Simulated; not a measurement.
# TiO2: from a rough start to a minimum

The task is to find a stationary geometry of TiO2, check the end point by its vibrations and derive ideal-gas thermochemistry.

Method: RKS PBE0-D4/def2-TZVP; program: unnamed code, Gaussian basis.

The runs, in order: relaxation at PBE0-D4/def2-TZVP; harmonic vibrations at the same level.

1 further run of the same task is left out (set aside as unsound or not needed).

### 1 Where the work starts

SMILES `[O]=[Ti]=[O]`, 3 atoms, charge 0, spin multiplicity 1.

Atoms are counted from 1 here; the program's logs count them from 0.

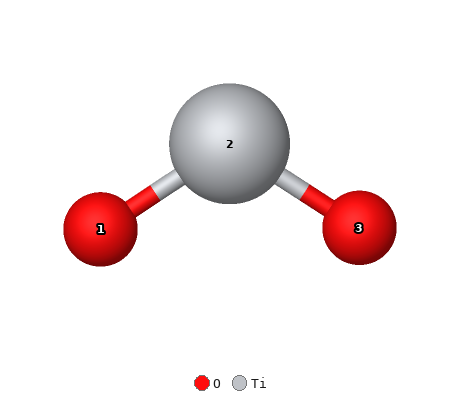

Start geometry, drawn with oxygen red, titanium light grey; atoms are numbered from 1 in the order of the file.

The start is a GFN2-xTB geometry.

### 2 Relaxation at PBE0-D4/def2-TZVP

Input file in.yaml:

```yaml
crystal:
  periodic: [false, false, false]
  atoms:
    - {symbol: O, position_ang: [0.934160, 0.931660, 0.455300]}
    - {symbol: Ti, position_ang: [0.132080, -0.481590, 0.324580]}
    - {symbol: O, position_ang: [-1.066250, -0.450080, -0.779880]}
basis:
  gaussian: {orbitals: def2-TZVP}
hamiltonian: {xc: pbe0, dispersion: d4}
relax: {f_tol: 0.005, max_steps: 150}
```

On the command line:

```sh
$ dft run in.yaml --threads 2 --pin off --events-out ev --progress --plain --max-ram 32768MiB --backend cpu
```

After this run come: Harmonic vibrations.

Before running them: what should the planned runs give, taken together? Wanted: point group; shift from the start; total energy; dispersion term; dipole moment; lowest, highest wavenumber; zero-point energy.

**Answer**, as computed:

```
                  quantity            value
               point group              C2v
                     steps                5
shift from the start (rms)          0.016 Å
              total energy   -27201.9509 eV
           dispersion term          -42 meV
             dipole moment           6.82 D
lowest, highest wavenumber   349, 1060 cm⁻¹
         zero-point energy      14.5 kJ/mol
       entropy at 298.15 K  258.1 J/(mol K)
```

The atoms moved 0.016 Å (rms) from the start; the bond that changed most is O1–Ti2, from 1.630 to 1.628 Å. No mode is imaginary: a true minimum at this level. The stiffest mode, 1060 cm⁻¹, is a Ti–O stretch. The largest Mulliken charge, +1.18 e, sits on Ti2.

**Sources of the measured values.**

From NIST CCCBDB Release 22 (SRD 101), experimental dipoles, for the gas of O2Ti: dipole moment 6.33 D.

Wall times with 3 atoms in the input: PBE0-D4/def2-TZVPP single point, 1.1 s; PBE0-D4/def2-TZVP vibrational analysis, 3.1 s; PBE0-D4/def2-TZVP relaxation, 3.3 s. They ran on 2 threads (processor not recorded). This isn't a like-for-like benchmark. The program was a development build.
